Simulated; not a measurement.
# CF2+ (doublet): one geometry, many settings

Aim: run CF2+ (doublet) at one geometry under a spread of methods and options, and see what each costs and gives.

Method: the settings change from run to run; program: unnamed code, Gaussian basis.

25 further runs of the same task are left out: 10 that didn't finish, 15 set aside as unsound or not needed.

## Step 1: The geometry

The geometry is a PBE0/def2-TZVP stationary point (not a proven minimum) of the parent state, kept for this charge and spin.

3 atoms, charge 1, spin multiplicity 2.

Atoms are counted from 1 here; the program's logs count them from 0.

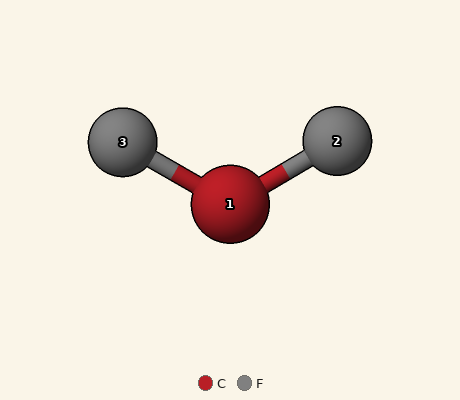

The structure; carbon red, fluorine grey; atoms are numbered from 1 in the order of the file.

## Step 2: CASSCF(5,7)/cc-pVDZ

in.yaml

```yaml
crystal:
  periodic: [false, false, false]
  atoms:
    - {symbol: C, position_ang: [0.000000, -0.500907, 0.000000]}
    - {symbol: F, position_ang: [0.000000, 0.158336, -1.130366]}
    - {symbol: F, position_ang: [0.000000, 0.158336, 1.130366]}
basis:
  gaussian: {orbitals: cc-pVDZ}
total_charge: 1
magnetization: {spin_polarized: false, initial_magnetization: 1}
correlation: {active_space: {window: {electrons: 5, orbitals: 7}}}
```

On the command line:

```sh
dft run in.yaml --threads 1 --pin off --events-out ev --progress --plain --max-ram 2393MiB
```

What it wrote:

```text
Functional definition: HF
  name "HF"
  cite "Fock, Z. Phys. 61, 126 (1930) doi:10.1007/BF01340294"
  parent pbe
  exchange = exact_x
  correlation = 0
391 factors; integrals over basis functions are off by at most 8.5e-4 eV
mean field evaluation 1: about -6423.1393 eV, gradient 5.4e1 eV
mean field evaluation 2: about -6423.1429 eV, gradient 5.4e1 eV
mean field evaluation 4: about -6428.9181 eV, gradient 3.8e0 eV
mean field evaluation 8: about -6429.0708 eV, gradient 4.6e-4 eV
mean field -6429.07075530 eV, -236.2639924764 hartree, gradient 1.7e-6 eV, S^2 0.750000; 0 other end points of the search recorded, 0 dependent functions left out
reference -6429.07075530 eV, -236.2639924764 hartree; 12, 11 occupied and 30, 31 virtual orbitals, 391 factors
state -6431.31733459 eV, -236.3465527427 hartree
the orbitals are reached from a further start. From the first start the search ends at -6430.69659479 eV, -236.3237409759 hartree
Total energy: -6431.31733459 eV, -236.3465527427 hartree
```

Run time: 2.9 s. Hardware: 1 thread of Arm Neoverse V2, shared host.

From the report: 735 determinants; active occupations 1.97, 1.97, 1.00, 0.03, 0.03, 0.00, 0.00.

## Step 3: CISDTQ/STO-3G

in.yaml, as its differences from that of step 2:

```diff
@@ -7,5 +7,5 @@
 basis:
-  gaussian: {orbitals: cc-pVDZ}
+  gaussian: {orbitals: STO-3G}
 total_charge: 1
 magnetization: {spin_polarized: false, initial_magnetization: 1}
-correlation: {active_space: {window: {electrons: 5, orbitals: 7}}}
+correlation: {active_space: {ras: {orbitals: [8, 1, 3], electrons: 17, max_holes: 4, max_particles: 4}, fixed_orbitals: true}}
```

The command is unchanged.

What it wrote:

```text
Functional definition: HF
  name "HF"
  cite "Fock, Z. Phys. 61, 126 (1930) doi:10.1007/BF01340294"
  parent pbe
  exchange = exact_x
  correlation = 0
210 factors; integrals over basis functions are off by at most 2.3e-5 eV
mean field evaluation 1: about -6337.4461 eV, gradient 3.7e1 eV
mean field evaluation 2: about -6337.5294 eV, gradient 3.7e1 eV
mean field evaluation 4: about -6342.7878 eV, gradient 3.0e0 eV
mean field evaluation 8: about -6342.9297 eV, gradient 2.0e-1 eV
mean field -6342.93024602 eV, -233.0983871488 hartree, gradient 4.8e-6 eV, S^2 0.750000; 0 other end points of the search recorded, 0 dependent functions left out
reference -6342.93024602 eV, -233.0983871488 hartree; 12, 11 occupied and 3, 4 virtual orbitals, 210 factors
state -6347.21180417 eV, -233.2557315086 hartree
Total energy: -6347.21180417 eV, -233.2557315086 hartree
```

It took 0.48 s on 1 thread of Arm Neoverse V2, shared host.

From the report: 10,765 determinants.

## Step 4: CASSCF(3,9)/cc-pVDZ

in.yaml

```yaml
crystal:
  periodic: [false, false, false]
  atoms:
    - {symbol: C, position_ang: [0.000000, -0.500907, 0.000000]}
    - {symbol: F, position_ang: [0.000000, 0.158336, -1.130366]}
    - {symbol: F, position_ang: [0.000000, 0.158336, 1.130366]}
basis:
  gaussian: {orbitals: cc-pVDZ}
total_charge: 1
magnetization: {spin_polarized: false, initial_magnetization: 1}
correlation: {active_space: {window: {electrons: 3, orbitals: 9}, states: [{multiplicity: 2, weights: [1, 1, 1, 0.5]}, {multiplicity: 4, weights: [1]}], root: 0}}
```

Same command.

What it wrote:

```text
Functional definition: HF
  name "HF"
  cite "Fock, Z. Phys. 61, 126 (1930) doi:10.1007/BF01340294"
  parent pbe
  exchange = exact_x
  correlation = 0
729 factors; integrals over basis functions are off by at most 8.2e-8 eV
mean field evaluation 1: about -6423.1393 eV, gradient 5.4e1 eV
mean field evaluation 2: about -6423.1430 eV, gradient 5.4e1 eV
mean field evaluation 4: about -6428.9182 eV, gradient 3.8e0 eV
mean field evaluation 8: about -6429.0709 eV, gradient 4.6e-4 eV
mean field -6429.07088890 eV, -236.2639973863 hartree, gradient 1.7e-6 eV, S^2 0.750000; 0 other end points of the search recorded, 0 dependent functions left out
reference -6429.07088890 eV, -236.2639973863 hartree; 12, 11 occupied and 30, 31 virtual orbitals, 729 factors
state -6428.81078278 eV, -236.2544386626 hartree
state -6424.79801502 eV, -236.1069721675 hartree
state -6423.75109152 eV, -236.0684984386 hartree
state -6421.05145676 eV, -235.9692886909 hartree
state -6422.83950381 eV, -236.0349982080 hartree
Total energy: -6428.81078278 eV, -236.2544386626 hartree
```

It took 16 s on 1 thread of Arm Neoverse V2, shared host.

From the report: 324 determinants; active occupations (of the averaged states) 1.41, 0.99, 0.57, 0.01, 0.01, 0.00, 0.00, 0.00, 0.00.

## Step 5: MP2 on ROHF/6-31G*

in.yaml

```yaml
crystal:
  periodic: [false, false, false]
  atoms:
    - {symbol: C, position_ang: [0.000000, -0.500907, 0.000000]}
    - {symbol: F, position_ang: [0.000000, 0.158336, -1.130366]}
    - {symbol: F, position_ang: [0.000000, 0.158336, 1.130366]}
basis:
  gaussian: {orbitals: "6-31G*"}
total_charge: 1
magnetization: {spin_polarized: false, initial_magnetization: 1}
correlation: {method: mp2, electrons: outside_noble_gas}
output: {forces: true}
```

The command is unchanged.

What it wrote:

```text
Functional definition: HF
  name "HF"
  cite "Fock, Z. Phys. 61, 126 (1930) doi:10.1007/BF01340294"
  parent pbe
  exchange = exact_x
  correlation = 0
396 factors; integrals over basis functions are off by at most 9.5e-4 eV
mean field evaluation 1: about -6422.9212 eV, gradient 5.4e1 eV
mean field evaluation 2: about -6422.9283 eV, gradient 5.4e1 eV
mean field evaluation 4: about -6428.6940 eV, gradient 3.7e0 eV
mean field evaluation 8: about -6428.8429 eV, gradient 2.7e-1 eV
mean field -6428.84333073 eV, -236.2556347779 hartree, gradient 6.1e-6 eV, S^2 0.750000; 0 other end points of the search recorded, 0 dependent functions left out
mean field evaluation 16: about -6425.5228 eV, gradient 3.3e1 eV
3 core orbitals not correlated: weight in the atoms' cores, before any rotation towards them, 1.000 or more for the frozen orbitals, at most 0.000 for the correlated occupied ones
reference -6428.84333073 eV, -236.2556347779 hartree; 9, 8 occupied and 33, 34 virtual orbitals, 396 factors
second order -12.08282325 eV of doubles, -0.04735805 eV of singles
the calculation of the forces begins
Total energy: -6440.97351203 eV, -236.7014107185 hartree
Atom 0 at     0.000000    -0.500907     0.000000 Å, force     0.000000     5.179890    -0.000000 eV/Å
Atom 1 at     0.000000     0.158336    -1.130366 Å, force    -0.000000    -2.589945     3.671610 eV/Å
Atom 2 at     0.000000     0.158336     1.130366 Å, force    -0.000000    -2.589945    -3.671610 eV/Å
Dipole moment:     0.000000    -0.311552    -0.000000 e Å
```

It took 0.45 s on 1 thread of Arm Neoverse V2, shared host.

## Step 6: HF/cc-pVDZ

in.yaml, as its differences from that of step 5:

```diff
@@ -7,6 +7,7 @@
 basis:
-  gaussian: {orbitals: "6-31G*"}
+  gaussian: {orbitals: cc-pVDZ}
 total_charge: 1
 magnetization: {spin_polarized: false, initial_magnetization: 1}
-correlation: {method: mp2, electrons: outside_noble_gas}
-output: {forces: true}
+hamiltonian: {xc: hf}
+scf: {lower_state_search: off}
+output: {forces: true, orbitals: {seedname: orbitals}}
```

Same command.

What it wrote:

```text
Functional definition: HF
  name "HF"
  cite "Fock, Z. Phys. 61, 126 (1930) doi:10.1007/BF01340294"
  parent pbe
  exchange = exact_x
  correlation = 0
these checks for a lower state are left out or cut short: stability, starts, cluster_reference, orbital_swaps, neighbouring_geometries, increment
391 factors; integrals over basis functions are off by at most 8.5e-4 eV
mean field evaluation 1: about -6423.1393 eV, gradient 5.4e1 eV
mean field evaluation 2: about -6423.1429 eV, gradient 5.4e1 eV
mean field evaluation 4: about -6428.9181 eV, gradient 3.8e0 eV
mean field evaluation 8: about -6429.0708 eV, gradient 4.6e-4 eV
mean field -6429.07075530 eV, -236.2639924764 hartree, gradient 1.7e-6 eV, S^2 0.750000; 0 other end points of the search recorded, 0 dependent functions left out
the calculation of the forces begins
reference -6429.07075530 eV, -236.2639924764 hartree; 12, 11 occupied and 30, 31 virtual orbitals, 391 factors
Total energy: -6429.07075530 eV, -236.2639924764 hartree
Atom 0 at     0.000000    -0.500907     0.000000 Å, force     0.000000     7.073983     0.000000 eV/Å
Atom 1 at     0.000000     0.158336    -1.130366 Å, force    -0.000000    -3.536992     5.550345 eV/Å
Atom 2 at     0.000000     0.158336     1.130366 Å, force    -0.000000    -3.536992    -5.550345 eV/Å
Dipole moment:     0.000000    -0.456751     0.000000 e Å
Checks for a lower state left out: stability, starts, cluster_reference, orbital_swaps, neighbouring_geometries, increment
```

Run time: 0.18 s. Hardware: 1 thread of Arm Neoverse V2, shared host.

## Step 7: CCSDT(Q)/B on UHF/6-31G

in.yaml

```yaml
crystal:
  periodic: [false, false, false]
  atoms:
    - {symbol: C, position_ang: [0.000000, -0.500907, 0.000000]}
    - {symbol: F, position_ang: [0.000000, 0.158336, -1.130366]}
    - {symbol: F, position_ang: [0.000000, 0.158336, 1.130366]}
basis:
  gaussian: {orbitals: 6-31G}
total_charge: 1
magnetization: {spin_polarized: true, initial_magnetization: 1}
correlation: {method: ccsdt_q_b, electrons: outside_noble_gas}
```

Launched as before.

What it wrote:

```text
Functional definition: HF
  name "HF"
  cite "Fock, Z. Phys. 61, 126 (1930) doi:10.1007/BF01340294"
  parent pbe
  exchange = exact_x
  correlation = 0
519 factors; integrals over basis functions are off by at most 3.5e-8 eV
mean field evaluation 1: about -6419.5963 eV, gradient 3.9e1 eV
mean field evaluation 2: about -6419.7505 eV, gradient 3.8e1 eV
mean field evaluation 4: about -6425.8969 eV, gradient 2.9e0 eV
mean field evaluation 8: about -6426.0811 eV, gradient 4.9e-1 eV
mean field evaluation 16: about -6426.0876 eV, gradient 4.4e-5 eV
mean field evaluation 32: about -6419.2176 eV, gradient 1.3e1 eV
mean field evaluation 64: about -6420.0644 eV, gradient 1.7e0 eV
mean field -6426.08757037 eV, -236.1543624525 hartree, gradient 2.8e-6 eV, S^2 0.758963; 0 other end points of the search recorded, 0 dependent functions left out
3 core orbitals not correlated: weight in the atoms' cores, before any rotation towards them, 1.000 or more for the frozen orbitals, at most 0.000 for the correlated occupied ones
reference -6426.08757037 eV, -236.1543624525 hartree; 9, 8 occupied and 15, 16 virtual orbitals, 519 factors
second order -8.93136873 eV of doubles, -0.00000000 eV of singles
cycle   1  -8.35532709 eV  change    5.8e-1 eV  update   1.5e-1
cycle   2  -8.95173384 eV  change   -6.0e-1 eV  update   9.3e-2
cycle   3  -9.29282196 eV  change   -3.4e-1 eV  update   3.5e-2
cycle   4  -9.32875885 eV  change   -3.6e-2 eV  update   1.5e-2
cycle   5  -9.30592202 eV  change    2.3e-2 eV  update   7.1e-3
cycle   6  -9.30664854 eV  change   -7.3e-4 eV  update   3.3e-3
cycle   7  -9.31349510 eV  change   -6.8e-3 eV  update   2.0e-3
cycle   8  -9.31427426 eV  change   -7.8e-4 eV  update   1.0e-3
cycle   9  -9.31383091 eV  change    4.4e-4 eV  update   4.2e-4
cycle  10  -9.31439439 eV  change   -5.6e-4 eV  update   2.1e-4
cycle  11  -9.31418696 eV  change    2.1e-4 eV  update   1.0e-4
cycle  12  -9.31417509 eV  change    1.2e-5 eV  update   5.6e-5
cycle  13  -9.31422000 eV  change   -4.5e-5 eV  update   2.9e-5
cycle  14  -9.31420204 eV  change    1.8e-5 eV  update   1.3e-5
cycle  15  -9.31418419 eV  change    1.8e-5 eV  update   7.2e-6
cycle  16  -9.31418831 eV  change   -4.1e-6 eV  update   4.5e-6
cycle  17  -9.31419114 eV  change   -2.8e-6 eV  update   1.9e-6
cycle  18  -9.31419182 eV  change   -6.7e-7 eV  update   1.2e-6
cycle  19  -9.31419366 eV  change   -1.8e-6 eV  update   5.3e-7
cycle  20  -9.31419429 eV  change   -6.3e-7 eV  update   2.7e-7
perturbative correction -0.01954848 eV, -0.0007183933 hartree
Total energy: -6435.42131314 eV, -236.4973711727 hartree
```

Wall time 9.5 s (1 thread of Arm Neoverse V2, shared host); peak memory 0.34 GiB.

From the report: ⟨S²⟩ of the determinant 0.759 (pure doublet: 0.75); correlation -9.3337 eV; T1 0.028; largest double amplitude 0.06.

## Step 8: HF/cc-pVDZ

in.yaml, as its differences from that of step 7:

```diff
@@ -7,5 +7,7 @@
 basis:
-  gaussian: {orbitals: 6-31G}
+  gaussian: {orbitals: cc-pVDZ}
 total_charge: 1
 magnetization: {spin_polarized: true, initial_magnetization: 1}
-correlation: {method: ccsdt_q_b, electrons: outside_noble_gas}
+hamiltonian: {xc: hf, pseudopotentials: {relativity: scalar}}
+scf: {lower_state_search: full}
+output: {orbitals: {seedname: orbitals}}
```

Launched as before.

What it wrote:

```text
Functional definition: HF
  name "HF"
  cite "Fock, Z. Phys. 61, 126 (1930) doi:10.1007/BF01340294"
  parent pbe
  exchange = exact_x
  correlation = 0
391 factors; integrals over basis functions are off by at most 8.5e-4 eV
mean field evaluation 1: about -6427.9155 eV, gradient 3.9e1 eV
mean field evaluation 2: about -6427.9192 eV, gradient 3.9e1 eV
mean field evaluation 4: about -6433.7906 eV, gradient 3.1e0 eV
mean field evaluation 8: about -6433.9370 eV, gradient 2.3e-1 eV
mean field evaluation 16: about -6367.1725 eV, gradient 1.4e2 eV
mean field evaluation 32: about -6423.7293 eV, gradient 7.0e0 eV
mean field -6433.93824036 eV, -236.4428692531 hartree, gradient 1.9e-5 eV, S^2 0.758122; 3 other end points of the search recorded, 0 dependent functions left out
reference -6433.93824036 eV, -236.4428692531 hartree; 12, 11 occupied and 30, 31 virtual orbitals, 391 factors
Total energy: -6433.93824036 eV, -236.4428692531 hartree
Relativity: scalar
```

Wall time 0.3 s (1 thread of Arm Neoverse V2, shared host).

From the report: ⟨S²⟩ of the determinant 0.758 (pure doublet: 0.75).

## Step 9: BCCD on UHF/6-31G

in.yaml

```yaml
crystal:
  periodic: [false, false, false]
  atoms:
    - {symbol: C, position_ang: [0.000000, -0.500907, 0.000000]}
    - {symbol: F, position_ang: [0.000000, 0.158336, -1.130366]}
    - {symbol: F, position_ang: [0.000000, 0.158336, 1.130366]}
basis:
  gaussian: {orbitals: 6-31G}
total_charge: 1
magnetization: {spin_polarized: true, initial_magnetization: 1}
correlation: {method: bccd, electrons: outside_noble_gas, diis_vectors: 4}
output: {forces: true}
```

Launched as before.

What it wrote:

```text
Functional definition: HF
  name "HF"
  cite "Fock, Z. Phys. 61, 126 (1930) doi:10.1007/BF01340294"
  parent pbe
  exchange = exact_x
  correlation = 0
277 factors; integrals over basis functions are off by at most 1.5e-4 eV
mean field evaluation 1: about -6419.5963 eV, gradient 3.9e1 eV
mean field evaluation 2: about -6419.7502 eV, gradient 3.8e1 eV
mean field evaluation 4: about -6425.8964 eV, gradient 2.9e0 eV
mean field evaluation 8: about -6426.0807 eV, gradient 4.9e-1 eV
mean field evaluation 16: about -6426.0871 eV, gradient 4.4e-5 eV
mean field evaluation 32: about -6419.2172 eV, gradient 1.3e1 eV
mean field evaluation 64: about -6420.0638 eV, gradient 1.7e0 eV
mean field -6426.08710937 eV, -236.1543455109 hartree, gradient 2.8e-6 eV, S^2 0.758963; 0 other end points of the search recorded, 0 dependent functions left out
3 core orbitals not correlated: weight in the atoms' cores, before any rotation towards them, 1.000 or more for the frozen orbitals, at most 0.000 for the correlated occupied ones
reference -6426.08710937 eV, -236.1543455109 hartree; 9, 8 occupied and 15, 16 virtual orbitals, 277 factors
second order -8.93120339 eV of doubles, -0.00000000 eV of singles
cycle   1  -8.29348905 eV  change    6.4e-1 eV  update   1.4e-1
cycle   2  -8.79446260 eV  change   -5.0e-1 eV  update   5.7e-2
cycle   3  -8.88591567 eV  change   -9.1e-2 eV  update   3.0e-2
cycle   4  -8.85828943 eV  change    2.8e-2 eV  update   9.4e-3
cycle   5  -8.84622523 eV  change    1.2e-2 eV  update   3.5e-3
cycle   6  -8.84691264 eV  change   -6.9e-4 eV  update   1.3e-3
cycle   7  -8.84614041 eV  change    7.7e-4 eV  update   6.6e-4
cycle   8  -8.84718070 eV  change   -1.0e-3 eV  update   3.1e-4
cycle   9  -8.84725554 eV  change   -7.5e-5 eV  update   1.7e-4
cycle  10  -8.84747516 eV  change   -2.2e-4 eV  update   7.8e-5
cycle  11  -8.84742309 eV  change    5.2e-5 eV  update   3.9e-5
cycle  12  -8.84741986 eV  change    3.2e-6 eV  update   1.7e-5
cycle  13  -8.84738733 eV  change    3.3e-5 eV  update   9.1e-6
cycle  14  -8.84738020 eV  change    7.1e-6 eV  update   3.0e-6
cycle  15  -8.84738234 eV  change   -2.1e-6 eV  update   1.2e-6
the calculation of the forces begins
mean field evaluation 96: about -6426.0871 eV, gradient 2.8e-6 eV
Total energy: -6434.93449171 eV, -236.4794808150 hartree
Atom 0 at     0.000000    -0.500907     0.000000 Å, force     0.000000     2.187533     0.000000 eV/Å
Atom 1 at     0.000000     0.158336    -1.130366 Å, force     0.000000    -1.093767     0.902088 eV/Å
Atom 2 at     0.000000     0.158336     1.130366 Å, force    -0.000000    -1.093767    -0.902088 eV/Å
Dipole moment:    -0.000000    -0.380404     0.000000 e Å
```

Run time: 1 s. Hardware: 1 thread of Arm Neoverse V2, shared host.

From the report: ⟨S²⟩ of the determinant 0.759 (pure doublet: 0.75); correlation -8.8474 eV; largest double amplitude 0.05.

## Step 10: CCSD on UHF/cc-pVDZ

in.yaml, as its differences from that of step 9:

```diff
@@ -7,6 +7,7 @@
 basis:
-  gaussian: {orbitals: 6-31G}
+  gaussian: {orbitals: cc-pVDZ, point_charges: [{charge: -0.50, position_ang: [4.388, -0.558, -0.242]}]}
 total_charge: 1
 magnetization: {spin_polarized: true, initial_magnetization: 1}
-correlation: {method: bccd, electrons: outside_noble_gas, diis_vectors: 4}
+correlation: {method: ccsd, electrons: outside_noble_gas}
+scf: {lower_state_search: light}
 output: {forces: true}
```

The command is unchanged.

What it wrote:

```text
Functional definition: HF
  name "HF"
  cite "Fock, Z. Phys. 61, 126 (1930) doi:10.1007/BF01340294"
  parent pbe
  exchange = exact_x
  correlation = 0
391 factors; integrals over basis functions are off by at most 9.3e-4 eV
mean field evaluation 1: about -6424.7591 eV, gradient 4.0e1 eV
mean field evaluation 2: about -6424.7628 eV, gradient 4.0e1 eV
mean field evaluation 4: about -6430.6559 eV, gradient 3.1e0 eV
mean field evaluation 8: about -6430.8026 eV, gradient 2.3e-1 eV
mean field evaluation 16: about -6430.7761 eV, gradient 1.0e0 eV
mean field evaluation 32: about -6424.5010 eV, gradient 8.1e-2 eV
mean field -6430.80384586 eV, -236.3276823800 hartree, gradient 3.3e-6 eV, S^2 0.757962; 0 other end points of the search recorded, 0 dependent functions left out
3 core orbitals not correlated: weight in the atoms' cores, before any rotation towards them, 1.000 or more for the frozen orbitals, at most 0.000 for the correlated occupied ones
reference -6430.80384586 eV, -236.3276823800 hartree; 9, 8 occupied and 30, 31 virtual orbitals, 391 factors
second order -12.98907904 eV of doubles, -0.00000000 eV of singles
cycle   1  -12.59930993 eV  change    3.9e-1 eV  update   1.3e-1
cycle   2  -13.05585189 eV  change   -4.6e-1 eV  update   4.3e-2
cycle   3  -13.20791257 eV  change   -1.5e-1 eV  update   2.8e-2
cycle   4  -13.19666726 eV  change    1.1e-2 eV  update   7.3e-3
cycle   5  -13.19321396 eV  change    3.5e-3 eV  update   3.2e-3
cycle   6  -13.19548248 eV  change   -2.3e-3 eV  update   1.2e-3
cycle   7  -13.19592094 eV  change   -4.4e-4 eV  update   6.4e-4
cycle   8  -13.19589655 eV  change    2.4e-5 eV  update   2.2e-4
cycle   9  -13.19601964 eV  change   -1.2e-4 eV  update   1.0e-4
cycle  10  -13.19598301 eV  change    3.7e-5 eV  update   3.0e-5
cycle  11  -13.19600015 eV  change   -1.7e-5 eV  update   1.3e-5
cycle  12  -13.19600590 eV  change   -5.7e-6 eV  update   5.4e-6
cycle  13  -13.19600086 eV  change    5.0e-6 eV  update   2.6e-6
cycle  14  -13.19600306 eV  change   -2.2e-6 eV  update   1.4e-6
the calculation of the forces begins
Total energy: -6443.99984892 eV, -236.8126265477 hartree
Atom 0 at     0.000000    -0.500907     0.000000 Å, force     0.299027     5.295825    -0.042820 eV/Å
Atom 1 at     0.000000     0.158336    -1.130366 Å, force     0.037919    -2.663726     3.859090 eV/Å
Atom 2 at     0.000000     0.158336     1.130366 Å, force     0.036805    -2.648188    -3.836595 eV/Å
Dipole moment:     0.023690    -0.337207    -0.002664 e Å
```

Wall time 2.6 s (1 thread of Arm Neoverse V2, shared host).

From the report: ⟨S²⟩ of the determinant 0.758 (pure doublet: 0.75); correlation -13.1960 eV; T1 0.028; largest double amplitude 0.05.

## Step 11: All runs side by side

Where basis and cores are those of an earlier UCCSDT(Q)/cc-pVDZ run (-6442.8586 eV), and the state is the same kind, the miss against it is given.

```tsv
level	correlated	functions	energy (eV)	from UCCSDT(Q) (meV)	time
CASSCF(5,7)/cc-pVDZ		42	-6431.3173	11541.2	2.9 s
CISDTQ/STO-3G	outside noble gas	15	-6347.2118		0.48 s
CASSCF(3,9)/cc-pVDZ (lowest root of an average)		42	-6428.8108		16 s
MP2 on ROHF/6-31G*	outside noble gas	45	-6440.9735		0.45 s
HF/cc-pVDZ		42	-6429.0708	13787.8	0.18 s
CCSDT(Q)/B on UHF/6-31G	outside noble gas	27	-6435.4213		9.5 s
HF/cc-pVDZ (relativity set)		42	-6433.9382		0.3 s
BCCD on UHF/6-31G	outside noble gas	27	-6434.9345		1 s
CCSD on UHF/cc-pVDZ (beside a point charge)	outside noble gas	42	-6443.9998		2.6 s
```

## Step 12: Results

```
quantity                                                  value
    runs                                                      9
quickest                                     HF/cc-pVDZ, 0.18 s
 slowest  CASSCF(3,9)/cc-pVDZ (lowest root of an average), 16 s
```

**Reading.** Total energies in different bases, with other cores or another treatment of relativity can't be set against each other. CASSCF(3,9)/cc-pVDZ (lowest root of an average) took 86 times as long as HF/cc-pVDZ; the jobs differ in more than the method. Hartree-Fock, CASSCF and CASCI lack dynamic correlation by design.
